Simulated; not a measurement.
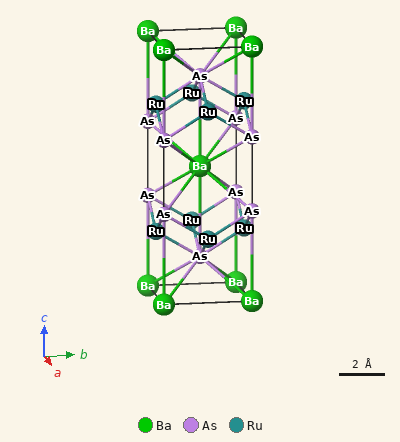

Figure 1. The starting structure (ball-and-stick view of the cell 2 times as large as that of the calculation, set on its symmetry axes, seen slightly off an axis).

## Geometry relaxation of BaRu2As2 (part 1 of 2)

System: BaRu2As2 (I4/mmm, 5 atoms in the cell).
Method: DFT, PBE, plane waves, PAW, no spin polarisation.

The structure derives from a Materials Project entry.

The input:
```yaml
crystal:
  lattice:
    - [-2.0344068853, 2.0344068853, 5.9210861589]
    - [2.0344068853, -2.0344068853, 5.9210861589]
    - [2.0344068853, 2.0344068853, -5.9210861589]
  atoms:
    - { symbol: Ba, position: [0.0, 0.0, 0.0] }
    - { symbol: As, position: [0.6454749159, 0.6454749159, 0.0] }
    - { symbol: As, position: [0.3545250841, 0.3545250841, 0.0] }
    - { symbol: Ru, position: [0.75, 0.25, 0.5] }
    - { symbol: Ru, position: [0.25, 0.75, 0.5] }
basis:
  ecutwfc: 240.0
kpoints:
  mp_grid: { grid: [12, 12, 12] }
hamiltonian:
  xc: pbe
scf:
  occupations: { method: fermi_dirac, width: 0.15 }
output:
  forces: true
  stress: true
  eigenvalues: true
  write_density: true
  write_potential: true
  elf: true
  volumetric_format: npy
relax:
  adjacent_minimum: "off"
  f_tol: 0.01
  max_steps: 30
  cell: { stress_tol: 0.1, fix: [volume] }
```

Launch command:
```bash
dft run input.yaml --threads 1 --pin off --max-ram 2560MiB --backend cpu --events-out ev --progress --plain --runs-dir out
```

Output:
```
Warning: basis.ecutwfc = 240 eV is below the records' recommended 420 eV, and the density's cutoff is lower with it unless basis.ecutrho_ratio is high enough to keep the records' density cutoff: compare with a run at a higher cutoff
band count auto-derived: 45 (N_el = 72.0; filled up to band 36; 44 by the electrons, moments and atoms)
Engine: dft, x86_64-unknown-linux-gnu
Pseudopotentials: kind: paw
Pseudopotential: Ba, paw, valence charge 10, recommended cutoff 420 eV (normal), Ba.paw
Pseudopotential: As, paw, valence charge 15, recommended cutoff 420 eV (normal), As.paw
Pseudopotential: Ru, paw, valence charge 16, recommended cutoff 420 eV (normal), Ru.paw
Functional definition: PBE
  parameter kappa = 0.804
  parameter beta = 0.06672455060314922
  exchange = pbe_x(kappa = kappa, mu = beta*pi^2/3)
  correlation = pbe_c(beta = beta)
Crystal: 5 atoms, lattice volume = 98.025 Å³
Basis set: ecut = 240 eV, 811 PW (Γ), exchange–correlation on 72×72×72 points (8 copies of the dense FFT grid, shifted against one another)
Bands: 45, of which v1, the nominal top of the filled ones, is band 36 counted from 1 (35 counted from 0)
Symmetry: 16 space group operations
Space group: I4/mmm (ITA 139), of the structure as read, at distance tolerance 4.6e-5 Å
k-points: 163 of 1728
Non-local potential: Ba, projectors of the file, l = 0: 3, l = 1: 2, l = 2: 2, l = 3: 2
Non-local potential: As, projectors of the file, l = 0: 2, l = 1: 2, l = 2: 3, l = 3: 1
Non-local potential: Ru, projectors of the file, l = 0: 3, l = 1: 2, l = 2: 2, l = 3: 1
PAW form: soft (Blöchl's): semilocal exchange-correlation on the pseudo side does not see the compensation charge
PAW one-centre angular grid: Ba, 194 points (default); XC on 64 Gauss nodes
PAW one-centre angular grid: As, 590 points (default); XC on 64 Gauss nodes
PAW one-centre angular grid: Ru, 590 points (default); XC on 64 Gauss nodes
Initial density: superposition of atomic densities (neutral atoms: chi_scale 0, normalization atom), corrected by the library's trained network
Initial wavefunctions: pseudopotential atomic-orbital guess
Functional: x = pbe(κ = 0.804, μ = 0.2195149727645171), c = pbe(β = 0.06672455060314922)
SCF iter   1: F=—  HF=-27416.471741 eV  |F-HF|=—  |Δ(HF+E_count)|=         —  Δρ=3.03e-2  dr2=3.95e-1  ethr=1.77e-3  ⟨swp⟩=6.8  Hψ=28180  notcnv=0  defer=11
preconditioner: auto → Kerker (q_TF=auto, 2.592 Å⁻¹)  [metal: Δε(μ)=0.008 eV  Ē_g=9.086 eV  σ=0.150 eV  W_gap=0.01  n_scr=32 (ndim 8)  ℏωp=21.9 eV  f_vac=0.000  D(μ)=1.98/eV (n_scr^D=10)]
SCF iter   2: F=—  HF=-27416.127373 eV  |F-HF|=—  |Δ(HF+E_count)|=   3.44e-1  Δρ=1.45e-2  dr2=8.94e-2  ethr=5.49e-4  ⟨swp⟩=2.0  Hψ=14567  notcnv=0  defer=15
SCF iter   3: F=—  HF=-27416.099091 eV  |F-HF|=—  |Δ(HF+E_count)|=   2.83e-2  Δρ=4.06e-3  dr2=1.63e-2  ethr=1.24e-4  ⟨swp⟩=2.0  Hψ=13404  notcnv=0  defer=15
SCF iter   4: F=—  HF=-27416.096816 eV  |F-HF|=—  |Δ(HF+E_count)|=   2.27e-3  Δρ=1.28e-3  dr2=4.14e-3  ethr=2.26e-5  ⟨swp⟩=1.2  Hψ=7418  notcnv=0  defer=15
SCF iter   5: F=—  HF=-27416.095892 eV  |F-HF|=—  |Δ(HF+E_count)|=   9.24e-4  Δρ=2.80e-4  dr2=2.95e-4  ethr=5.75e-6  ⟨swp⟩=2.0  Hψ=8474  notcnv=0  defer=15
SCF iter   6: F=—  HF=-27416.095830 eV  |F-HF|=—  |Δ(HF+E_count)|=   6.25e-5  Δρ=8.71e-5  dr2=2.19e-5  ethr=4.10e-7  ⟨swp⟩=2.0  Hψ=9503  notcnv=0  defer=15
SCF iter   7: F=—  HF=-27416.095833 eV  |F-HF|=—  |Δ(HF+E_count)|=   2.98e-6  Δρ=2.72e-5  dr2=1.51e-6  ethr=3.04e-8  ⟨swp⟩=2.0  Hψ=9426  notcnv=0  defer=16
SCF iter   8: F=-27416.095833 eV  HF=-27416.095833 eV  |F-HF|=6.50e-9  |Δ(HF+E_count)|=   1.99e-7  Δρ=4.08e-6  dr2=2.12e-8  ethr=1.39e-10  ⟨swp⟩=6.6  Hψ=43758  notcnv=0
the search or the solves at the SCF's close seem to have found levels that the self-consistency loop had missed (the run counts 1). By its estimate they hold under 1e-12 electrons; where the run keeps them, the occupations were computed again with them
SCF 1 converged in 8 iterations: F = -27416.095833 eV  dr2 = 2.12e-8
  greatest PAW one-centre occupation: 1.020 electrons in one spin orbital (limit 2), on the Ru atom at site 4 (counted from 0), in its partial waves of l = 1
relax step   1: F+E_penalty+E_count = -27416.09583275 eV  Δ(F+E_penalty+E_count) = +0.000e0 eV  max|allowed force component| = 5.182e-1 eV/Å  Δτ_max = 0.0000 Å  P = +11.338 GPa  Ω = 98.025 Å³  fix = [volume]  reactions: volume +11.338 GPa  (8 SCF iters, dr2 threshold 1.00e-7 eV, accepted)
Basis set: ecut = 240 eV, 819 PW (Γ), exchange–correlation on 72×72×72 points (8 copies of the dense FFT grid, shifted against one another)
Initial density: handed on by an earlier stage of this run
Initial wavefunctions: those handed on with the density
iter 1 solved again at ethr=5.02e-5 eV; its pass at ethr=3.10e-3 eV (dr2=3.62e-2 eV) is discarded
SCF iter   1: F=—  HF=-27415.958459 eV  |F-HF|=—  |Δ(HF+E_count)|=         —  Δρ=5.86e-3  dr2=3.62e-2  ethr=5.02e-5  ⟨swp⟩=1.0  Hψ=35360  notcnv=0
preconditioner: auto → Kerker (q_TF=auto, 2.592 Å⁻¹)  [metal: Δε(μ)=0.016 eV  Ē_g=8.974 eV  σ=0.150 eV  W_gap=0.03  n_scr=32 (ndim 8)  ℏωp=21.9 eV  f_vac=0.000  D(μ)=1.84/eV (n_scr^D=10)]
SCF iter   2: F=—  HF=-27415.952995 eV  |F-HF|=—  |Δ(HF+E_count)|=   5.46e-3  Δρ=3.43e-3  dr2=1.56e-2  ethr=5.02e-5  ⟨swp⟩=1.0  Hψ=7338  notcnv=0
SCF iter   3: F=—  HF=-27415.948728 eV  |F-HF|=—  |Δ(HF+E_count)|=   4.27e-3  Δρ=6.06e-4  dr2=7.92e-4  ethr=2.17e-5  ⟨swp⟩=2.0  Hψ=9348  notcnv=0
SCF iter   4: F=—  HF=-27415.948571 eV  |F-HF|=—  |Δ(HF+E_count)|=   1.57e-4  Δρ=3.26e-4  dr2=1.19e-4  ethr=1.10e-6  ⟨swp⟩=2.9  Hψ=12485  notcnv=0
SCF iter   5: F=—  HF=-27415.948567 eV  |F-HF|=—  |Δ(HF+E_count)|=   4.28e-6  Δρ=7.78e-5  dr2=1.02e-5  ethr=1.65e-7  ⟨swp⟩=2.8  Hψ=12309  notcnv=0
SCF iter   6: F=—  HF=-27415.948568 eV  |F-HF|=—  |Δ(HF+E_count)|=   1.14e-6  Δρ=2.33e-5  dr2=1.40e-6  ethr=1.42e-8  ⟨swp⟩=2.0  Hψ=9901  notcnv=0
SCF iter   7: F=-27415.948568 eV  HF=-27415.948568 eV  |F-HF|=9.53e-8  |Δ(HF+E_count)|=   4.49e-8  Δρ=7.02e-6  dr2=1.69e-7  ethr=6.94e-10  ⟨swp⟩=8.3  Hψ=48512  notcnv=0
the search or the solves at the SCF's close seem to have found levels that the self-consistency loop had missed (the run counts 2). By its estimate they hold under 1e-12 electrons; where the run keeps them, the occupations were computed again with them
SCF 2 converged in 7 iterations: F = -27415.948568 eV  dr2 = 1.69e-7
  greatest PAW one-centre occupation: 1.023 electrons in one spin orbital (limit 2), on the Ru atom at site 4 (counted from 0), in its partial waves of l = 1
relax step   2: F+E_penalty+E_count = -27415.94856757 eV  Δ(F+E_penalty+E_count) = +1.473e-1 eV  max|allowed force component| = 2.738e-1 eV/Å  Δτ_max = 0.0386 Å  P = +7.059 GPa  Ω = 98.025 Å³  energy of the carried Pulay correction = +2.367e-13 eV  fix = [volume]  (7 SCF iters, dr2 threshold 5.00e-7 eV, rejected (line search))
[... from here on the SCF iterations and repeated set-up lines of each step are left out, up to the last step ...]
SCF 3 converged in 9 iterations: F = -27416.117012 eV  dr2 = 1.95e-10
relax step   3: F+E_penalty+E_count = -27416.11701164 eV  Δ(F+E_penalty+E_count) = -2.118e-2 eV  max|allowed force component| = 2.193e-1 eV/Å  Δτ_max = 0.0146 Å  P = +10.244 GPa  Ω = 98.025 Å³  energy of the carried Pulay correction = +1.315e-14 eV  fix = [volume]  reactions: volume +10.244 GPa  (9 SCF iters, accepted)
SCF 4 converged in 6 iterations: F = -27416.120297 eV  dr2 = 1.06e-8
relax step   4: F+E_penalty+E_count = -27416.12029666 eV  Δ(F+E_penalty+E_count) = -3.285e-3 eV  max|allowed force component| = 1.783e-2 eV/Å  Δτ_max = 0.0140 Å  P = +9.681 GPa  Ω = 98.025 Å³  fix = [volume]  reactions: volume +9.681 GPa  (6 SCF iters, dr2 threshold 5.00e-7 eV, accepted)
SCF 5 converged in 6 iterations: F = -27416.120322 eV  dr2 = 7.21e-11
relax step   5: F+E_penalty+E_count = -27416.12032186 eV  Δ(F+E_penalty+E_count) = -2.520e-5 eV  max|allowed force component| = 2.133e-6 eV/Å  Δτ_max = 0.0011 Å  P = +9.721 GPa  Ω = 98.025 Å³  energy of the carried Pulay correction = +2.630e-14 eV  fix = [volume]  reactions: volume +9.721 GPa  (6 SCF iters, accepted)
SCF 6 converged in 7 iterations: F = -27416.124973 eV  dr2 = 1.10e-10
relax step   6: F+E_penalty+E_count = -27416.12497318 eV  Δ(F+E_penalty+E_count) = -4.651e-3 eV  max|allowed force component| = 4.262e-3 eV/Å  Δτ_max = 0.0000 Å  P = +9.491 GPa  Ω = 98.025 Å³  fix = [volume]  reactions: volume +9.491 GPa  stress off target by 6.26e-1 GPa on what of the cell is left free  SCF on the basis re-selected at this cell (its energy is not comparable with the rows above)  (7 SCF iters)
SCF 7 converged in 6 iterations: F = -27416.128093 eV  dr2 = 1.93e-9
relax step   7: F+E_penalty+E_count = -27416.12809257 eV  Δ(F+E_penalty+E_count) = -3.119e-3 eV  max|allowed force component| = 1.059e-3 eV/Å  Δτ_max = 0.0006 Å  P = +9.464 GPa  Ω = 98.025 Å³  energy of the carried Pulay correction = +2.668e-3 eV  fix = [volume]  reactions: volume +9.464 GPa  (6 SCF iters, dr2 threshold 5.00e-7 eV, accepted)
SCF 8 converged in 7 iterations: F = -27416.123510 eV  dr2 = 1.62e-11
relax step   8: F+E_penalty+E_count = -27416.12350975 eV  Δ(F+E_penalty+E_count) = +4.583e-3 eV  max|allowed force component| = 4.447e-4 eV/Å  Δτ_max = 0.0000 Å  P = +9.441 GPa  Ω = 98.025 Å³  fix = [volume]  reactions: volume +9.441 GPa  stress off target by 5.00e-1 GPa on what of the cell is left free  SCF on the basis re-selected at this cell (its energy is not comparable with the rows above)  (7 SCF iters)
SCF 9 converged in 6 iterations: F = -27416.126010 eV  dr2 = 1.25e-9
relax step   9: F+E_penalty+E_count = -27416.12601009 eV  Δ(F+E_penalty+E_count) = -2.500e-3 eV  max|allowed force component| = 3.443e-5 eV/Å  Δτ_max = 0.0002 Å  P = +9.408 GPa  Ω = 98.025 Å³  energy of the carried Pulay correction = +2.216e-3 eV  fix = [volume]  reactions: volume +9.408 GPa  (6 SCF iters, dr2 threshold 5.00e-7 eV, accepted)
SCF 10 converged in 6 iterations: F = -27416.115057 eV  dr2 = 1.53e-10
relax step  10: F+E_penalty+E_count = -27416.11505684 eV  Δ(F+E_penalty+E_count) = +1.095e-2 eV  max|allowed force component| = 6.631e-4 eV/Å  Δτ_max = 0.0000 Å  P = +9.398 GPa  Ω = 98.025 Å³  fix = [volume]  reactions: volume +9.398 GPa  stress off target by 3.69e-1 GPa on what of the cell is left free  SCF on the basis re-selected at this cell (its energy is not comparable with the rows above)  (6 SCF iters)
SCF 11 converged in 6 iterations: F = -27416.116973 eV  dr2 = 6.78e-10
relax step  11: F+E_penalty+E_count = -27416.11697339 eV  Δ(F+E_penalty+E_count) = -1.917e-3 eV  max|allowed force component| = 3.429e-5 eV/Å  Δτ_max = 0.0002 Å  P = +9.376 GPa  Ω = 98.025 Å³  energy of the carried Pulay correction = +1.761e-3 eV  fix = [volume]  reactions: volume +9.376 GPa  (6 SCF iters, dr2 threshold 3.41e-7 eV, accepted)
SCF 12 converged in 6 iterations: F = -27416.119294 eV  dr2 = 1.84e-11
relax step  12: F+E_penalty+E_count = -27416.11929363 eV  Δ(F+E_penalty+E_count) = -2.320e-3 eV  max|allowed force component| = 6.258e-4 eV/Å  Δτ_max = 0.0000 Å  P = +9.349 GPa  Ω = 98.025 Å³  fix = [volume]  reactions: volume +9.349 GPa  stress off target by 3.17e-1 GPa on what of the cell is left free  SCF on the basis re-selected at this cell (its energy is not comparable with the rows above)  (6 SCF iters)
SCF 13 converged in 6 iterations: F = -27416.120898 eV  dr2 = 4.94e-10
relax step  13: F+E_penalty+E_count = -27416.12089808 eV  Δ(F+E_penalty+E_count) = -1.604e-3 eV  max|allowed force component| = 3.101e-5 eV/Å  Δτ_max = 0.0002 Å  P = +9.330 GPa  Ω = 98.025 Å³  energy of the carried Pulay correction = +1.490e-3 eV  fix = [volume]  reactions: volume +9.330 GPa  (6 SCF iters, dr2 threshold 2.51e-7 eV, accepted)
SCF 14 converged in 6 iterations: F = -27416.127121 eV  dr2 = 1.79e-11
relax step  14: F+E_penalty+E_count = -27416.12712060 eV  Δ(F+E_penalty+E_count) = -6.223e-3 eV  max|allowed force component| = 7.397e-4 eV/Å  Δτ_max = 0.0000 Å  P = +9.296 GPa  Ω = 98.025 Å³  fix = [volume]  reactions: volume +9.296 GPa  stress off target by 2.51e-1 GPa on what of the cell is left free  SCF on the basis re-selected at this cell (its energy is not comparable with the rows above)  (6 SCF iters)
SCF 15 converged in 6 iterations: F = -27416.128380 eV  dr2 = 3.08e-10
relax step  15: F+E_penalty+E_count = -27416.12838049 eV  Δ(F+E_penalty+E_count) = -1.260e-3 eV  max|allowed force component| = 2.860e-5 eV/Å  Δτ_max = 0.0002 Å  P = +9.282 GPa  Ω = 98.025 Å³  energy of the carried Pulay correction = +1.188e-3 eV  fix = [volume]  reactions: volume +9.282 GPa  (6 SCF iters, dr2 threshold 1.57e-7 eV, accepted)
SCF 16 converged in 6 iterations: F = -27416.126366 eV  dr2 = 6.96e-11
relax step  16: F+E_penalty+E_count = -27416.12636600 eV  Δ(F+E_penalty+E_count) = +2.014e-3 eV  max|allowed force component| = 1.709e-4 eV/Å  Δτ_max = 0.0000 Å  P = +9.275 GPa  Ω = 98.025 Å³  fix = [volume]  reactions: volume +9.275 GPa  stress off target by 1.99e-1 GPa on what of the cell is left free  SCF on the basis re-selected at this cell (its energy is not comparable with the rows above)  (6 SCF iters)
SCF 17 converged in 6 iterations: F = -27416.127366 eV  dr2 = 1.94e-10
relax step  17: F+E_penalty+E_count = -27416.12736610 eV  Δ(F+E_penalty+E_count) = -1.000e-3 eV  max|allowed force component| = 3.619e-4 eV/Å  Δτ_max = 0.0001 Å  P = +9.264 GPa  Ω = 98.025 Å³  energy of the carried Pulay correction = +9.550e-4 eV  fix = [volume]  reactions: volume +9.264 GPa  (6 SCF iters, accepted)
SCF 18 converged in 6 iterations: F = -27416.133134 eV  dr2 = 1.86e-11
relax step  18: F+E_penalty+E_count = -27416.13313352 eV  Δ(F+E_penalty+E_count) = -5.767e-3 eV  max|allowed force component| = 7.661e-4 eV/Å  Δτ_max = 0.0000 Å  P = +9.234 GPa  Ω = 98.025 Å³  fix = [volume]  reactions: volume +9.234 GPa  stress off target by 1.65e-1 GPa on what of the cell is left free  SCF on the basis re-selected at this cell (its energy is not comparable with the rows above)  (6 SCF iters)
SCF 19 converged in 6 iterations: F = -27416.133957 eV  dr2 = 1.34e-10
relax step  19: F+E_penalty+E_count = -27416.13395729 eV  Δ(F+E_penalty+E_count) = -8.238e-4 eV  max|allowed force component| = 2.623e-4 eV/Å  Δτ_max = 0.0001 Å  P = +9.225 GPa  Ω = 98.025 Å³  energy of the carried Pulay correction = +7.926e-4 eV  fix = [volume]  reactions: volume +9.225 GPa  (6 SCF iters, accepted)
SCF 20 converged in 6 iterations: F = -27416.126917 eV  dr2 = 1.83e-11
relax step  20: F+E_penalty+E_count = -27416.12691680 eV  Δ(F+E_penalty+E_count) = +7.040e-3 eV  max|allowed force component| = 1.335e-3 eV/Å  Δτ_max = 0.0000 Å  P = +9.233 GPa  Ω = 98.025 Å³  fix = [volume]  reactions: volume +9.233 GPa  stress off target by 1.28e-1 GPa on what of the cell is left free  SCF on the basis re-selected at this cell (its energy is not comparable with the rows above)  (6 SCF iters)
SCF 21 converged in 6 iterations: F = -27416.127561 eV  dr2 = 8.18e-11
relax step  21: F+E_penalty+E_count = -27416.12756091 eV  Δ(F+E_penalty+E_count) = -6.441e-4 eV  max|allowed force component| = 7.753e-4 eV/Å  Δτ_max = 0.0001 Å  P = +9.226 GPa  Ω = 98.025 Å³  energy of the carried Pulay correction = +6.253e-4 eV  fix = [volume]  reactions: volume +9.226 GPa  (6 SCF iters, accepted)
SCF 22 converged in 6 iterations: F = -27416.126170 eV  dr2 = 1.46e-11
relax step  22: F+E_penalty+E_count = -27416.12616993 eV  Δ(F+E_penalty+E_count) = +1.391e-3 eV  max|allowed force component| = 9.147e-4 eV/Å  Δτ_max = 0.0000 Å  P = +9.222 GPa  Ω = 98.025 Å³  fix = [volume]  reactions: volume +9.222 GPa  stress off target by 1.08e-1 GPa on what of the cell is left free  SCF on the basis re-selected at this cell (its energy is not comparable with the rows above)  (6 SCF iters)
SCF 23 converged in 6 iterations: F = -27416.126707 eV  dr2 = 5.83e-11
relax step  23: F+E_penalty+E_count = -27416.12670666 eV  Δ(F+E_penalty+E_count) = -5.367e-4 eV  max|allowed force component| = 3.618e-4 eV/Å  Δτ_max = 0.0001 Å  P = +9.217 GPa  Ω = 98.025 Å³  energy of the carried Pulay correction = +5.234e-4 eV  fix = [volume]  reactions: volume +9.217 GPa  (6 SCF iters, accepted)
iter 1 solved again at ethr=3.29e-6 eV; its pass at ethr=3.10e-3 eV (dr2=2.37e-3 eV) is discarded
SCF iter   1: F=—  HF=-27416.126646 eV  |F-HF|=—  |Δ(HF+E_count)|=         —  Δρ=1.78e-5  dr2=8.45e-8  ethr=3.29e-6  ⟨swp⟩=2.0  Hψ=38617  notcnv=0
eigensolver tolerance schedule: the retry pair's looser diagonalisation over-reported the residual by 27991.16 of it (diagonalisation noise at an unbounded share of the residual, at the tolerance the schedule requests for it); recorded, not acted on — ethr = c·dr2/N_el stays at c = 1.0e-1
SCF iter   2: F=—  HF=-27416.126657 eV  |F-HF|=—  |Δ(HF+E_count)|=   1.10e-5  Δρ=9.76e-6  dr2=2.30e-8  ethr=1.17e-10  ⟨swp⟩=3.0  Hψ=16940  notcnv=0
SCF iter   3: F=—  HF=-27416.126657 eV  |F-HF|=—  |Δ(HF+E_count)|=   8.46e-9  Δρ=1.70e-6  dr2=2.03e-9  ethr=3.20e-11  ⟨swp⟩=2.0  Hψ=11700  notcnv=0
SCF iter   4: F=—  HF=-27416.126657 eV  |F-HF|=—  |Δ(HF+E_count)|=  8.00e-10  Δρ=6.00e-7  dr2=5.52e-10  ethr=2.82e-12  ⟨swp⟩=2.0  Hψ=11302  notcnv=0
iter 5 did not close the SCF: its close was put off for the readings that it lacked (scf_convergence_deferred on its scf_iter line)
SCF iter   5: F=-27416.126657 eV  HF=-27416.126657 eV  |F-HF|=1.13e-10  |Δ(HF+E_count)|=  4.73e-11  Δρ=2.16e-7  dr2=1.59e-10  ethr=1.00e-12  ⟨swp⟩=1.5  Hψ=7520  notcnv=0
SCF iter   6: F=-27416.126657 eV  HF=-27416.126657 eV  |F-HF|=1.46e-11  |Δ(HF+E_count)|=  3.27e-11  Δρ=7.96e-8  dr2=1.62e-11  ethr=1.00e-12  ⟨swp⟩=4.1  Hψ=29642  notcnv=0
SCF 24 converged in 6 iterations: F = -27416.126657 eV  dr2 = 1.62e-11
relax step  24: F+E_penalty+E_count = -27416.12665703 eV  Δ(F+E_penalty+E_count) = +4.963e-5 eV  max|allowed force component| = 2.109e-4 eV/Å  Δτ_max = 0.0000 Å  P = +9.210 GPa  Ω = 98.025 Å³  fix = [volume]  reactions: volume +9.210 GPa  stress off target by 8.93e-2 GPa on what of the cell is left free  SCF on the basis re-selected at this cell (its energy is not comparable with the rows above)  (6 SCF iters)
```

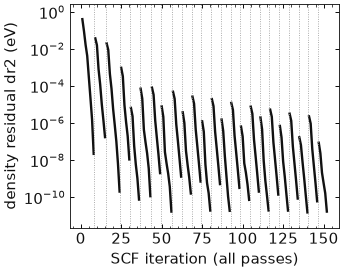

Figure 2. Convergence of the self-consistent field: density residual dr2 against the SCF iteration. The dotted lines part the SCF passes of the relaxation: geometry steps, rejected trials and re-solves on a re-selected basis. The 24 passes take 6 to 9 iterations each, 152 in all.

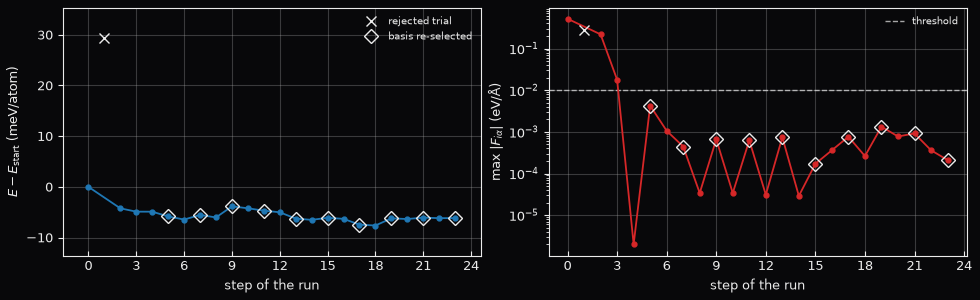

Figure 3. Progress of the relaxation, step by step (the first geometry is step 0 here and step 1 in the log).

The PBE fixed-volume relaxation behind this (5 atoms in its input) took 4.2 min on one thread of Intel Xeon 6975P-C (Granite Rapids), with a peak memory of 0.63 GiB. The host was shared, so the time is rough. The program was a development build.
